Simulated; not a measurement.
**Ag: field-gradient calculation**

The run: field-gradient calculation of Ag (Fm-3m, 1 atom in the cell). Method and program: DFT, PBE, PAW with the program's default frozen-core files, scalar-relativistic, no spin polarisation.

The structure derives from an entry of the Crystallography Open Database. Its volume is 0.94 times that of the source entry. It belongs to a series of runs on one base structure; here: volume scaled by 0.9405, PAW files. Figures and captions count atoms from 1; the log counts them from 0 in places.

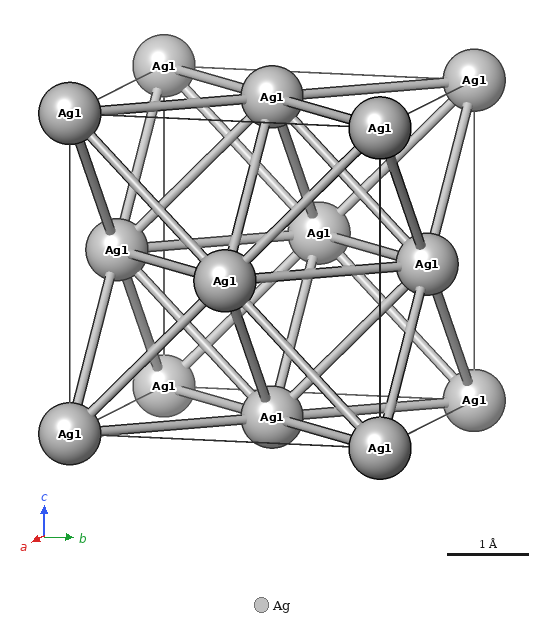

Fig. 1: The structure (ball-and-stick view of the cell 4 times as large as that of the calculation, set on its symmetry axes, seen slightly off an axis; atoms are numbered from 1 in the order of the input). Near neighbours in the crystal (not all of them lie inside the picture): Ag has 12 Ag at 2.83 Å.

### Input
```yaml
crystal:
  lattice:
    - [0.0, 2.0017471726, 2.0017471726]
    - [2.0017471726, 0.0, 2.0017471726]
    - [2.0017471726, 2.0017471726, 0.0]
  atoms:
    - { symbol: Ag, position: [0.0, 0.0, 0.0] }
kpoints:
  mp_grid: { grid: [15, 15, 15] }
scf:
  occupations: { method: fermi_dirac, width: 0.05 }
hamiltonian:
  xc: pbe
  pseudopotentials: { kind: paw }
output:
  forces: true
  stress: true
  eigenvalues: true
  efg: { contact_densities: true }
  write_density: true
  write_potential: true
  elf: true
  volumetric_format: npy
```

Hardware: 1 thread of Intel Xeon (Granite Rapids), 64 GiB of memory available, shared host.

Command:
```bash
dft run input.yaml --threads 1 --pin off --max-ram 3072MiB --backend cpu --events-out ev --progress --plain --runs-dir out
```

### The program's output
```
Ag: output.efg is read without spin–orbit coupling, which moves field gradients at and beside such atoms by some per cent and up to a factor of two; PAW files take it under magnetization.noncollinear and magnetization.spin_orbit
Engine: dft, x86_64-unknown-linux-gnu
Pseudopotentials: kind: paw
Pseudopotential: Ag, paw, valence charge 19, recommended cutoff 420 eV (normal), Ag.paw
Functional definition: PBE
  parameter kappa = 0.804
  parameter beta = 0.06672455060314922
  exchange = pbe_x(kappa = kappa, mu = beta*pi^2/3)
  correlation = pbe_c(beta = beta)
Crystal: 1 atoms, lattice volume = 16.042 Å³
Basis set: ecut = 420 eV, 331 PW (Γ), exchange–correlation on 40×40×40 points (8 copies of the dense FFT grid, shifted against one another)
Bands: 14, of which v1, the nominal top of the filled ones, is band 10 counted from 1 (9 counted from 0)
Symmetry: 48 space group operations
Space group: Fm-3m (ITA 225), of the structure as read, at distance tolerance 2.5e-5 Å
k-points: 120 of 3375
Non-local potential: Ag, projectors of the file, l = 0: 3, l = 1: 2, l = 2: 2, l = 3: 1
PAW form: soft (Blöchl's): semilocal exchange-correlation on the pseudo side does not see the compensation charge
PAW one-centre angular grid: Ag, 590 points (default); XC on 64 Gauss nodes
Initial density: superposition of atomic densities (neutral atoms: chi_scale 0, normalization atom), corrected by the library's trained network
Initial wavefunctions: pseudopotential atomic-orbital guess
Functional: x = pbe(κ = 0.804, μ = 0.2195149727645171), c = pbe(β = 0.06672455060314922)
SCF iter   1: F=—  HF=-7590.486439 eV  |F-HF|=—  |Δ(HF+E_count)|=         —  Δρ=9.52e-4  dr2=2.30e-5  ethr=1.77e-3  ⟨swp⟩=4.6  Hψ=8565  notcnv=0
preconditioner: auto → none  [metal: Δε(μ)=0.017 eV  Ē_g=16.869 eV  σ=0.050 eV  W_gap=0.08  n_scr=8 (ndim 8)  ℏωp=30.7 eV  f_vac=0.000  D(μ)=0.41/eV (n_scr^D=0)  sad-step TF]
SCF iter   2: F=—  HF=-7590.486572 eV  |F-HF|=—  |Δ(HF+E_count)|=   1.33e-4  Δρ=5.37e-4  dr2=9.16e-6  ethr=1.21e-7  ⟨swp⟩=2.2  Hψ=3787  notcnv=0
SCF iter   3: F=—  HF=-7590.486616 eV  |F-HF|=—  |Δ(HF+E_count)|=   4.44e-5  Δρ=2.06e-4  dr2=6.05e-6  ethr=4.82e-8  ⟨swp⟩=2.2  Hψ=2434  notcnv=0
SCF iter   4: F=—  HF=-7590.486615 eV  |F-HF|=—  |Δ(HF+E_count)|=   1.64e-6  Δρ=6.22e-5  dr2=5.48e-7  ethr=3.19e-8  ⟨swp⟩=2.2  Hψ=2275  notcnv=0
iter 5 did not close the SCF: its close was put off for the readings that it lacked (scf_convergence_deferred on its scf_iter line)
SCF iter   5: F=-7590.486614 eV  HF=-7590.486615 eV  |F-HF|=5.13e-8  |Δ(HF+E_count)|=   4.72e-8  Δρ=2.15e-5  dr2=6.80e-8  ethr=2.88e-9  ⟨swp⟩=2.0  Hψ=2307  notcnv=0
SCF iter   6: F=-7590.486614 eV  HF=-7590.486614 eV  |F-HF|=5.20e-10  |Δ(HF+E_count)|=   1.64e-8  Δρ=2.08e-6  dr2=6.62e-10  ethr=3.58e-10  ⟨swp⟩=5.0  Hψ=8492  notcnv=0
SCF 1 converged in 6 iterations: F = -7590.486614 eV  dr2 = 6.62e-10
  greatest PAW one-centre occupation: 1.000 electrons in one spin orbital (limit 2), on the Ag atom at site 0 (counted from 0), in its partial waves of l = 0
```

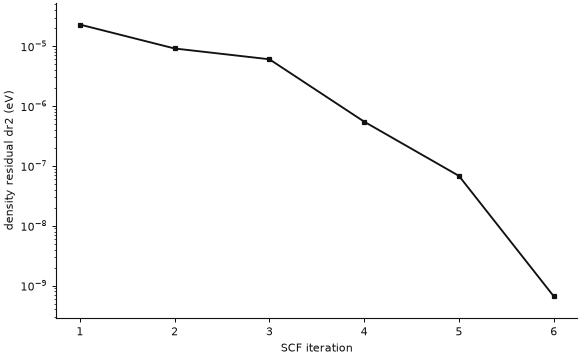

Fig. 2: Convergence of the self-consistent field: density residual dr2 against the SCF iteration. The residual falls at every step.

```
SCF converged after 6 iterations
Free energy (F): -7590.486614 eV
Harris-Foulkes:  -7590.486614 eV  (|F-HF|=5.20e-10)
Internal energy: -7590.483286 eV  (E = F + TS)
E sigma→0 (E₀):  -7590.484950 eV
Entropy (-TS):   -0.003328 eV (-3.328 meV/atom)
Fermi energy:    18.982265 eV
--- Per-component energies (eV) ---
  E_band       = -210.406910
  E_kinetic    = 528.500036
  E_local      = -2097.814937  (includes V_loc(G=0)·N_el)
  E_nonlocal   = 79.626310
  E_hartree    = 963.105253
  E_xc         = -185.624922
  E_vxc        = -235.954822  (∫ρ·V_xc dr)
  E_paw        = -3901.705588  (= ΣΔE_a)
  E_vpaw       = -410.972694  (= ΣTr[D̂ρ^β])
  E_aug_tail   = 0.000298  (compensation charges beyond the density's cutoff)
  E_ewald      = -2976.569738
  E_smearing   = -0.003328  (= −TS)
  E_closure    = -0.000000  (closes the sum)
  Σ components = -7590.486614   (vs F -7590.486614, Δ=0.00e0)
--- Forces (eV/Å), atoms counted from 1 ---
  atom   1  Ag    -0.00000000    -0.00000000    -0.00000000
  max |Σ_I F_I| component: 1.03e-31 eV/Å
--- Stress (GPa, compression-positive) ---
       13.030422       0.000000       0.000000
        0.000000      13.030422       0.000000
       -0.000000      -0.000000      13.030422
  P = ⅓ Tr σ = 13.0304 GPa (130.304 kbar)
--- PAW observables at the nuclei: V_zz in 10²¹ V/m², potentials from the cell's mean, atoms counted from 1 ---
  atom   1  Ag V_zz =    -0.000000   η = 0.0000   by run symmetry: forbidden
            electrostatic potential = -7484.557117 V   contact ρ = 948419.408432 e/Å³
--- Band table (eV; the first three rows and the last of 120) ---
  k-point 0: bands = ["-73.3415", "-36.7098", "-36.7098", "-36.7098", "10.5563", "13.7739", "13.7739", "13.7739", "14.9304", "14.9304", "34.7840", "38.7129", "38.7129", "38.7129"]
  k-point 1: bands = ["-73.3405", "-36.7188", "-36.7111", "-36.7111", "10.7026", "13.7374", "13.8164", "13.8164", "14.9136", "14.9136", "34.8427", "37.6188", "38.8077", "38.8077"]
  k-point 2: bands = ["-73.3376", "-36.7445", "-36.7149", "-36.7149", "11.1159", "13.6640", "13.9184", "13.9184", "14.8892", "14.8892", "34.4403", "36.0233", "39.0392", "39.0392"]
  k-point 119: bands = ["-73.3106", "-36.8537", "-36.8443", "-36.7880", "12.7707", "13.2853", "13.6337", "14.9371", "16.0145", "24.6554", "24.6824", "26.4915", "27.9298", "40.9215"]
```

### File v_z.tsv
```
# z_ang	v_es[eV]	v_tot[eV]
# format = dft-planar-average/11
# xc	pbe
# density_cutoff_ev	1680
# datasets	Ag=:simpson_from_first_knot:soft
# lattice	0.000000000	2.001747173	2.001747173
# lattice	2.001747173	0.000000000	2.001747173
# lattice	2.001747173	2.001747173	0.000000000
# sites	1
# site	47	0.000000000	0.000000000	0.000000000
0.000000	5.366229e0	-9.959347e0
0.141545	5.657209e0	-9.526341e0
0.283090	6.516402e0	-8.258486e0
0.424635	7.894152e0	-6.243092e0
0.566180	9.696485e0	-3.631257e0
0.707724	1.177740e1	-6.430368e-1
0.849269	1.395483e1	2.462859e0
0.990814	1.601432e1	5.371202e0
1.132359	1.769636e1	7.724924e0
1.273904	1.872655e1	9.197047e0
1.415449	1.903862e1	9.668552e0
1.556994	1.872655e1	9.197047e0
1.698539	1.769636e1	7.724924e0
1.840084	1.601432e1	5.371202e0
1.981629	1.395483e1	2.462859e0
2.123173	1.177740e1	-6.430368e-1
2.264718	9.696485e0	-3.631257e0
2.406263	7.894152e0	-6.243092e0
2.547808	6.516402e0	-8.258486e0
2.689353	5.657209e0	-9.526341e0
```

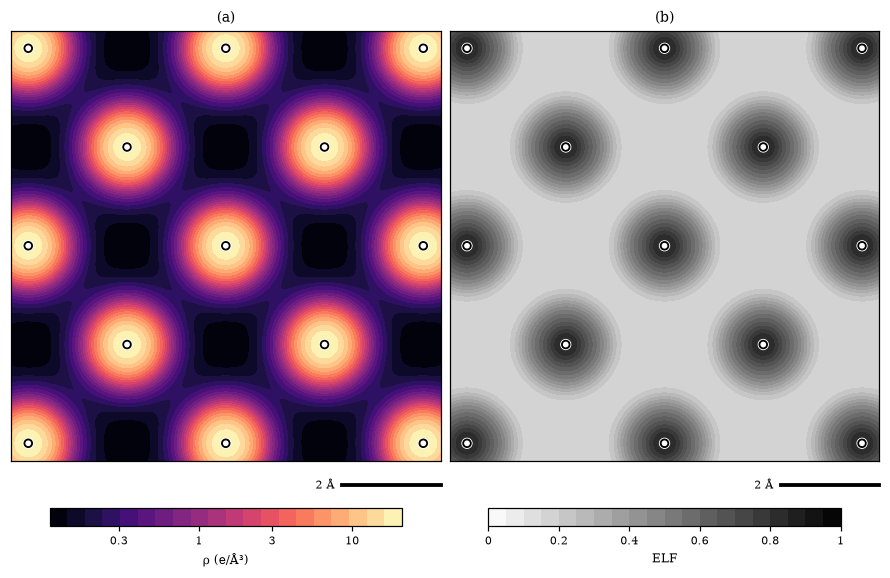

Fig. 3: (a) valence charge density (pseudo); (b) ELF on the (100) plane of the conventional cell. Circles mark the nuclei in the plane (Ag). The section cuts through Ag sites. Ag–Ag (2.83 Å): ρ is about 0.24 e/Å³ halfway; the ELF is about 0.15 at the midpoint (no localised pair between them). Away from the nuclei the density in this plane falls to 0.11 e/Å³ at its lowest. The strong features right at Ag lie inside the PAW spheres (semicore, d or f shells) and say nothing about bonding. The fields are those of the smooth PAW valence density.

### Summary

| quantity | value |
| --- | --- |
| outcome | converged |
| space group (tolerance 0.01 Å) | Fm-3m (225) |
| electrons treated | 19 |
| free energy | −7590.4866 eV |
| Fermi energy | 18.982 eV |
| pressure | 13.03 GPa |
| field gradient V_zz (10²¹ V/m²) | zero at all sites |
| largest force (length of the vector) | under 0.001 eV/Å |
| wall time | 1.5 s |
| peak memory | 0.38 GiB |

### Remarks

The program warns: the field gradients leave out spin–orbit coupling. The cell is under a pressure of 13.0 GPa at this level, so it is not at its equilibrium volume.
